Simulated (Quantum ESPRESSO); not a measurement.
# Ho: single-point calculation (part 1 of 2)

The run: single-point calculation of Ho (Im-3m, 1 atom in the cell). Method and program: Kohn-Sham DFT of a periodic cell, PBE, SSSP 1.3 efficiency PBE, spin-polarised (Quantum ESPRESSO 7.5).

The structure derives from a Materials Project entry.

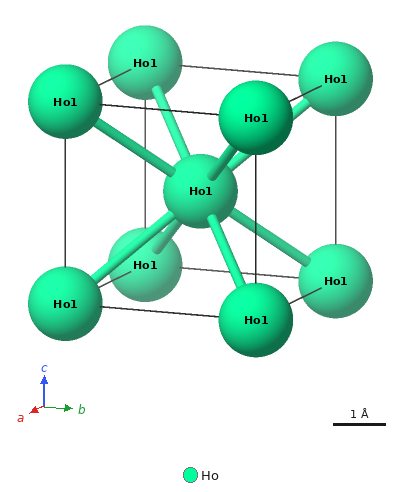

**Figure 1.** The input geometry (ball-and-stick view of the cell 2 times as large as that of the calculation, set on its symmetry axes, seen slightly off an axis; atoms are numbered from 1 in the order of the input). An atom can appear more than once, as a periodic image. Near neighbours in the periodic cell (some may lie outside the picture): Ho has 8 Ho at 3.45 Å.

Input
```
&CONTROL
  calculation = 'scf'
  prefix = 'pwscf'
  outdir = './tmp'
  pseudo_dir = './pseudo'
  tprnfor = .true.
  tstress = .true.
  disk_io = 'nowf'
/
&SYSTEM
  ibrav = 0
  nat = 1
  ntyp = 1
  ecutwfc = 55
  ecutrho = 440
  nbnd = 20
  occupations = 'smearing'
  smearing = 'fd'
  degauss = 0.00367493
  nspin = 2
  starting_magnetization(1) = 0.2619
/
&ELECTRONS
  conv_thr = 2d-10
  electron_maxstep = 120
  mixing_beta = 0.3
/
ATOMIC_SPECIES
Ho   164.9303 Ho.paw.z_21.atompaw.wentzcovitch.v1.2.upf
CELL_PARAMETERS angstrom
  -1.9905175072    1.9905175072    1.9905175072
   1.9905175072   -1.9905175072    1.9905175072
   1.9905175072    1.9905175072   -1.9905175072
ATOMIC_POSITIONS crystal
Ho     0.0000000000    0.0000000000    0.0000000000
K_POINTS automatic
9 9 9 0 0 0
```

Hardware: 1 thread of Arm Neoverse V1, 24 GiB of memory available, shared host.

Launched with:
```bash
OMP_NUM_THREADS=1 pw.x -in pw.in > pw.out
```

The program's output
```
This program is part of the open-source Quantum ESPRESSO suite
     for quantum simulation of materials; please cite
         "P. Giannozzi et al., J. Phys.:Condens. Matter 21 395502 (2009);
         "P. Giannozzi et al., J. Phys.:Condens. Matter 29 465901 (2017);
         "P. Giannozzi et al., J. Chem. Phys. 152 154105 (2020);
          URL
     in publications or presentations arising from this work. More details at

     file Ho.paw.z_21.atompaw.wentzcovitch.v1.2.upf: wavefunction(s)  6S 0P 5D 0D 4F 0F renormalized
     Message from routine setup:
     using ibrav=0 with symmetry is DISCOURAGED, use correct ibrav instead

     G-vector sticks info
     --------------------
     sticks:   dense  smooth     PW     G-vecs:    dense   smooth      PW
     Sum        1403     709    217                33309    11849    1985

     Using Slab Decomposition

     bravais-lattice index     =            0
     lattice parameter (alat)  =       6.5152  a.u.
     unit-cell volume          =     212.8897 (a.u.)^3
     number of atoms/cell      =            1
     number of atomic types    =            1
     number of electrons       =        21.00
     number of Kohn-Sham states=           20
     kinetic-energy cutoff     =      55.0000  Ry
     charge density cutoff     =     440.0000  Ry
     scf convergence threshold =      2.0E-10
     mixing beta               =       0.3000
     number of iterations used =            8  plain     mixing
     Exchange-correlation= SLA PW PBX PBC
                           (   1   4   3   4   0   0   0)

     celldm(1)=   6.515166  celldm(2)=   0.000000  celldm(3)=   0.000000
     celldm(4)=   0.000000  celldm(5)=   0.000000  celldm(6)=   0.000000

     crystal axes: (cart. coord. in units of alat)
               a(1) = (  -0.577350   0.577350   0.577350 )
               a(2) = (   0.577350  -0.577350   0.577350 )
               a(3) = (   0.577350   0.577350  -0.577350 )

     reciprocal axes: (cart. coord. in units 2 pi/alat)
               b(1) = ( -0.000000  0.866025  0.866025 )
               b(2) = (  0.866025 -0.000000  0.866025 )
               b(3) = (  0.866025  0.866025  0.000000 )

     PseudoPot. # 1 for Ho read from file:
     Ho.paw.z_21.atompaw.wentzcovitch.v1.2.upf
     Pseudo is Projector augmented-wave + core cor, Zval = 21.0
     Generated using ATOMPAW code
     Shape of augmentation charge: BESSEL
     Using radial grid of 1114 points,  8 beta functions with:
                l(1) =   0
                l(2) =   0
                l(3) =   1
                l(4) =   1
                l(5) =   2
                l(6) =   2
                l(7) =   3
                l(8) =   3
     Q(r) pseudized with 0 coefficients

     atomic species   valence    mass     pseudopotential
     Ho               21.00   164.93030     Ho( 1.00)

     Starting magnetic structure
     atomic species   magnetization
     Ho              0.262

     48 Sym. Ops., with inversion, found

   Cartesian axes

     site n.     atom                  positions (alat units)
         1        Ho     tau(   1) = (   0.0000000   0.0000000   0.0000000  )

     number of k points=    35  Fermi-Dirac smearing, width (Ry)=  0.0037
                       cart. coord. in units 2pi/alat
        k(    1) = (   0.0000000   0.0000000   0.0000000), wk =   0.0013717
        k(    2) = (   0.0962250   0.0962250   0.0000000), wk =   0.0164609
        k(    3) = (   0.1924501   0.1924501   0.0000000), wk =   0.0164609
        k(    4) = (   0.2886751   0.2886751   0.0000000), wk =   0.0164609
        k(    5) = (   0.3849002   0.3849002   0.0000000), wk =   0.0164609
        k(    6) = (   0.1924501   0.0962250   0.0962250), wk =   0.0329218
        k(    7) = (   0.2886751   0.1924501   0.0962250), wk =   0.0658436
        k(    8) = (   0.3849002   0.2886751   0.0962250), wk =   0.0658436
        k(    9) = (   0.4811252   0.3849002   0.0962250), wk =   0.0329218
        k(   10) = (   0.3849002   0.1924501   0.1924501), wk =   0.0329218
        k(   11) = (   0.4811252   0.2886751   0.1924501), wk =   0.0658436
        k(   12) = (   0.5773503   0.2886751   0.2886751), wk =   0.0109739
        k(   13) = (   0.1924501   0.1924501   0.1924501), wk =   0.0109739
        k(   14) = (   0.2886751   0.2886751   0.1924501), wk =   0.0329218
        k(   15) = (   0.3849002   0.3849002   0.1924501), wk =   0.0329218
        k(   16) = (  -0.0000000  -0.0000000   0.1924501), wk =   0.0082305
        k(   17) = (   0.3849002   0.2886751   0.2886751), wk =   0.0329218
        k(   18) = (   0.4811252   0.3849002   0.2886751), wk =   0.0329218
        k(   19) = (   0.0000000  -0.0962250   0.2886751), wk =   0.0329218
        k(   20) = (  -0.0000000  -0.1924501   0.3849002), wk =   0.0329218
        k(   21) = (   0.0962250  -0.0962250   0.3849002), wk =   0.0329218
        k(   22) = (   0.0000000  -0.2886751   0.4811252), wk =   0.0329218
        k(   23) = (   0.0962250  -0.1924501   0.4811252), wk =   0.0658436
        k(   24) = (  -0.7698004  -0.2886751  -0.2886751), wk =   0.0329218
        k(   25) = (  -0.6735753  -0.1924501  -0.2886751), wk =   0.0329218
        k(   26) = (   0.3849002   0.3849002   0.3849002), wk =   0.0109739
        k(   27) = (   0.0000000   0.0000000   0.3849002), wk =   0.0082305
        k(   28) = (  -0.0000000  -0.0962250   0.4811252), wk =   0.0329218
        k(   29) = (   0.0000000  -0.1924501   0.5773503), wk =   0.0329218
        k(   30) = (   0.0962250  -0.0962250   0.5773503), wk =   0.0329218
        k(   31) = (  -0.7698004  -0.1924501  -0.1924501), wk =   0.0329218
        k(   32) = (  -0.0000000  -0.0000000   0.5773503), wk =   0.0082305
        k(   33) = (   0.0000000  -0.0962250   0.6735753), wk =   0.0329218
        k(   34) = (  -0.7698004  -0.0962250  -0.0962250), wk =   0.0109739
        k(   35) = (   0.0000000   0.0000000   0.7698004), wk =   0.0082305

     Dense  grid:    33309 G-vectors     FFT dimensions: (  45,  45,  45)

     Smooth grid:    11849 G-vectors     FFT dimensions: (  32,  32,  32)

     Generating pointlists ...
     new r_m :   0.4125 (alat units)  2.6875 (a.u.) for type    1

     Initial potential from superposition of free atoms

     starting charge      20.9957, renormalised to      21.0000
     Starting wfcs are   32 randomized atomic wfcs

     Self-consistent Calculation

     iteration #  1     ecut=    55.00 Ry     beta= 0.30
     Davidson diagonalization with overlap
     ethr =  1.00E-02,  avg # of iterations =  6.1

     total energy              =    -828.34597905 Ry
     estimated scf accuracy    <       1.85985281 Ry

     total magnetization       =     2.17 Bohr mag/cell
     absolute magnetization    =     2.17 Bohr mag/cell

     iteration #  2     ecut=    55.00 Ry     beta= 0.30
     Davidson diagonalization with overlap
     ethr =  8.86E-03,  avg # of iterations =  2.0

     total energy              =    -827.64050898 Ry
     estimated scf accuracy    <      23.08317906 Ry

     total magnetization       =     4.48 Bohr mag/cell
     absolute magnetization    =     4.48 Bohr mag/cell

     iteration #  3     ecut=    55.00 Ry     beta= 0.30
     Davidson diagonalization with overlap
     ethr =  8.86E-03,  avg # of iterations =  2.0

     total energy              =    -829.52958565 Ry
     estimated scf accuracy    <       0.05377702 Ry

     total magnetization       =     4.19 Bohr mag/cell
     absolute magnetization    =     4.19 Bohr mag/cell

     iteration #  4     ecut=    55.00 Ry     beta= 0.30
     Davidson diagonalization with overlap
     ethr =  2.56E-04,  avg # of iterations =  2.3

     total energy              =    -829.55229414 Ry
     estimated scf accuracy    <       0.00855163 Ry

     total magnetization       =     3.64 Bohr mag/cell
     absolute magnetization    =     3.64 Bohr mag/cell

     iteration #  5     ecut=    55.00 Ry     beta= 0.30
     Davidson diagonalization with overlap
     ethr =  4.07E-05,  avg # of iterations =  2.3

     total energy              =    -829.54623091 Ry
     estimated scf accuracy    <       0.31467615 Ry

     total magnetization       =     4.35 Bohr mag/cell
     absolute magnetization    =     4.35 Bohr mag/cell

     iteration #  6     ecut=    55.00 Ry     beta= 0.30
     Davidson diagonalization with overlap
     ethr =  4.07E-05,  avg # of iterations =  2.0

     total energy              =    -829.56825284 Ry
     estimated scf accuracy    <       0.00160462 Ry

     total magnetization       =     3.41 Bohr mag/cell
     absolute magnetization    =     3.48 Bohr mag/cell

     iteration #  7     ecut=    55.00 Ry     beta= 0.30
     Davidson diagonalization with overlap
     ethr =  7.64E-06,  avg # of iterations =  1.4

     total energy              =    -829.56855339 Ry
     estimated scf accuracy    <       0.00362317 Ry

     total magnetization       =     3.38 Bohr mag/cell
     absolute magnetization    =     3.47 Bohr mag/cell

     iteration #  8     ecut=    55.00 Ry     beta= 0.30
     Davidson diagonalization with overlap
     ethr =  7.64E-06,  avg # of iterations =  1.0

     total energy              =    -829.50987473 Ry
     estimated scf accuracy    <       0.00370937 Ry

     total magnetization       =     3.38 Bohr mag/cell
     absolute magnetization    =     3.47 Bohr mag/cell

     iteration #  9     ecut=    55.00 Ry     beta= 0.30
     Davidson diagonalization with overlap
     ethr =  7.64E-06,  avg # of iterations =  2.5

     total energy              =    -829.57030446 Ry
     estimated scf accuracy    <       0.02169288 Ry

     total magnetization       =     3.30 Bohr mag/cell
     absolute magnetization    =     3.39 Bohr mag/cell

     iteration # 10     ecut=    55.00 Ry     beta= 0.30
     Davidson diagonalization with overlap
     ethr =  7.64E-06,  avg # of iterations =  1.7

     total energy              =    -829.55740251 Ry
     estimated scf accuracy    <       0.01064711 Ry

     total magnetization       =     3.33 Bohr mag/cell
     absolute magnetization    =     3.44 Bohr mag/cell

     iteration # 11     ecut=    55.00 Ry     beta= 0.30
     Davidson diagonalization with overlap
     ethr =  7.64E-06,  avg # of iterations =  1.4

     total energy              =    -829.55389804 Ry
     estimated scf accuracy    <       0.00243950 Ry

     total magnetization       =     3.34 Bohr mag/cell
     absolute magnetization    =     3.51 Bohr mag/cell

     iteration # 12     ecut=    55.00 Ry     beta= 0.30
     Davidson diagonalization with overlap
     ethr =  7.64E-06,  avg # of iterations =  1.5

     total energy              =    -829.55636129 Ry
     estimated scf accuracy    <       0.00091433 Ry

     total magnetization       =     3.34 Bohr mag/cell
     absolute magnetization    =     3.57 Bohr mag/cell

     iteration # 13     ecut=    55.00 Ry     beta= 0.30
     Davidson diagonalization with overlap
     ethr =  4.35E-06,  avg # of iterations =  1.2

     total energy              =    -829.56209887 Ry
     estimated scf accuracy    <       0.00002411 Ry

     total magnetization       =     3.32 Bohr mag/cell
     absolute magnetization    =     3.61 Bohr mag/cell

     iteration # 14     ecut=    55.00 Ry     beta= 0.30
     Davidson diagonalization with overlap
     ethr =  1.15E-07,  avg # of iterations =  2.2

     total energy              =    -829.56189347 Ry
     estimated scf accuracy    <       0.00020782 Ry

     total magnetization       =     3.33 Bohr mag/cell
     absolute magnetization    =     3.59 Bohr mag/cell

     iteration # 15     ecut=    55.00 Ry     beta= 0.30
     Davidson diagonalization with overlap
     ethr =  1.15E-07,  avg # of iterations =  2.0

     total energy              =    -829.56271366 Ry
     estimated scf accuracy    <       0.00002687 Ry

     total magnetization       =     3.32 Bohr mag/cell
     absolute magnetization    =     3.61 Bohr mag/cell

     iteration # 16     ecut=    55.00 Ry     beta= 0.30
     Davidson diagonalization with overlap
     ethr =  1.15E-07,  avg # of iterations =  1.0

     total energy              =    -829.56256087 Ry
     estimated scf accuracy    <       0.00001846 Ry

     total magnetization       =     3.32 Bohr mag/cell
     absolute magnetization    =     3.62 Bohr mag/cell

     iteration # 17     ecut=    55.00 Ry     beta= 0.30
     Davidson diagonalization with overlap
     ethr =  8.79E-08,  avg # of iterations =  1.0

     total energy              =    -829.56261770 Ry
     estimated scf accuracy    <       0.00000697 Ry

     total magnetization       =     3.32 Bohr mag/cell
     absolute magnetization    =     3.62 Bohr mag/cell

     iteration # 18     ecut=    55.00 Ry     beta= 0.30
     Davidson diagonalization with overlap
     ethr =  3.32E-08,  avg # of iterations =  1.0

     total energy              =    -829.56262692 Ry
     estimated scf accuracy    <       0.00000451 Ry

     total magnetization       =     3.32 Bohr mag/cell
     absolute magnetization    =     3.62 Bohr mag/cell

     iteration # 19     ecut=    55.00 Ry     beta= 0.30
     Davidson diagonalization with overlap
     ethr =  2.15E-08,  avg # of iterations =  1.0

     total energy              =    -829.56262639 Ry
     estimated scf accuracy    <       0.00000246 Ry

     total magnetization       =     3.32 Bohr mag/cell
     absolute magnetization    =     3.62 Bohr mag/cell

     iteration # 20     ecut=    55.00 Ry     beta= 0.30
     Davidson diagonalization with overlap
     ethr =  1.17E-08,  avg # of iterations =  1.1

     total energy              =    -829.56263066 Ry
     estimated scf accuracy    <       0.00000341 Ry

     total magnetization       =     3.32 Bohr mag/cell
     absolute magnetization    =     3.62 Bohr mag/cell

     iteration # 21     ecut=    55.00 Ry     beta= 0.30
     Davidson diagonalization with overlap
     ethr =  1.17E-08,  avg # of iterations =  1.0

     total energy              =    -829.56262309 Ry
     estimated scf accuracy    <       0.00000364 Ry

     total magnetization       =     3.32 Bohr mag/cell
     absolute magnetization    =     3.62 Bohr mag/cell

     iteration # 22     ecut=    55.00 Ry     beta= 0.30
     Davidson diagonalization with overlap
     ethr =  1.17E-08,  avg # of iterations =  1.5

     total energy              =    -829.56262818 Ry
     estimated scf accuracy    <       0.00000016 Ry

     total magnetization       =     3.32 Bohr mag/cell
     absolute magnetization    =     3.62 Bohr mag/cell

     iteration # 23     ecut=    55.00 Ry     beta= 0.30
     Davidson diagonalization with overlap
     ethr =  7.80E-10,  avg # of iterations =  2.0

     total energy              =    -829.56262823 Ry
     estimated scf accuracy    <          1.5E-09 Ry

     total magnetization       =     3.32 Bohr mag/cell
     absolute magnetization    =     3.62 Bohr mag/cell

     iteration # 24     ecut=    55.00 Ry     beta= 0.30
     Davidson diagonalization with overlap
     ethr =  6.98E-12,  avg # of iterations =  3.7

     total energy              =    -829.56262824 Ry
     estimated scf accuracy    <       0.00000002 Ry

     total magnetization       =     3.32 Bohr mag/cell
     absolute magnetization    =     3.62 Bohr mag/cell

     iteration # 25     ecut=    55.00 Ry     beta= 0.30
     Davidson diagonalization with overlap
     ethr =  6.98E-12,  avg # of iterations =  2.0

     total energy              =    -829.56262824 Ry
     estimated scf accuracy    <          8.4E-10 Ry

     total magnetization       =     3.32 Bohr mag/cell
     absolute magnetization    =     3.62 Bohr mag/cell

     iteration # 26     ecut=    55.00 Ry     beta= 0.30
     Davidson diagonalization with overlap
     ethr =  3.99E-12,  avg # of iterations =  2.0

     Magnetic moment per site  (integrated on atomic sphere of radius R)
     atom   1 (R=0.412)  charge= 19.4848  magn=  3.4306

     End of self-consistent calculation

 ------ SPIN UP ------------

          k = 0.0000 0.0000 0.0000 (  1481 PWs)   bands (ev):

   -35.5370 -10.1635 -10.1635 -10.1635   7.7592  10.1176  10.1176  10.1176
    10.1265  10.1265  10.1265  10.5234  15.1961  15.1961  15.1961  17.2912
    17.2912  24.2439  24.2439  24.2439

          k = 0.0962 0.0962 0.0000 (  1471 PWs)   bands (ev):

   -35.5310 -10.2424 -10.1880 -10.1639   8.1132  10.1063  10.1099  10.1139
    10.1335  10.1340  10.1375  10.5056  14.9395  15.0519  15.5714  16.9613
    17.3021  24.5590  24.8903  25.1890

          k = 0.1925 0.1925 0.0000 (  1469 PWs)   bands (ev):

   -35.5158 -10.4361 -10.2493 -10.1650   9.0601  10.0792  10.0876  10.1049
    10.1565  10.1572  10.1678  10.4693  14.3749  14.4223  16.6409  16.8874
    17.4021  24.5719  25.6503  26.6036

          k = 0.2887 0.2887 0.0000 (  1450 PWs)   bands (ev):

   -35.4984 -10.6468 -10.3178 -10.1663  10.0438  10.0628  10.0956  10.1582
    10.1832  10.2077  10.2451  10.4390  13.8310  13.8687  17.1914  17.6743
    18.2410  23.1949  23.5823  27.6308

          k = 0.3849 0.3849 0.0000 (  1470 PWs)   bands (ev):

   -35.4871 -10.7794 -10.3620 -10.1672  10.0314  10.0470  10.0902  10.2009
    10.2374  10.2375  10.4234  10.8286  13.5129  14.0365  17.2368  18.0079
    19.9013  22.0547  22.1513  25.3026

          k = 0.1925 0.0962 0.0962 (  1473 PWs)   bands (ev):

   -35.5204 -10.3755 -10.2161 -10.1826   8.7702  10.0876  10.1010  10.1012
    10.1430  10.1536  10.1594  10.4792  14.5797  14.5849  16.3306  16.6473
    17.5167  25.0593  25.4387  26.1640

          k = 0.2887 0.1925 0.0962 (  1470 PWs)   bands (ev):

   -35.5041 -10.5607 -10.2905 -10.1910   9.8513  10.0625  10.0813  10.1039
    10.1676  10.1870  10.1945  10.4510  13.8869  14.0695  16.7637  17.6892
    17.7992  23.8007  24.9925  26.9867

          k = 0.3849 0.2887 0.0962 (  1464 PWs)   bands (ev):
```

Cost: the PBE single point behind this took 2.1 min (wall time) on one thread of Arm Neoverse V1. The machine was shared with other jobs.
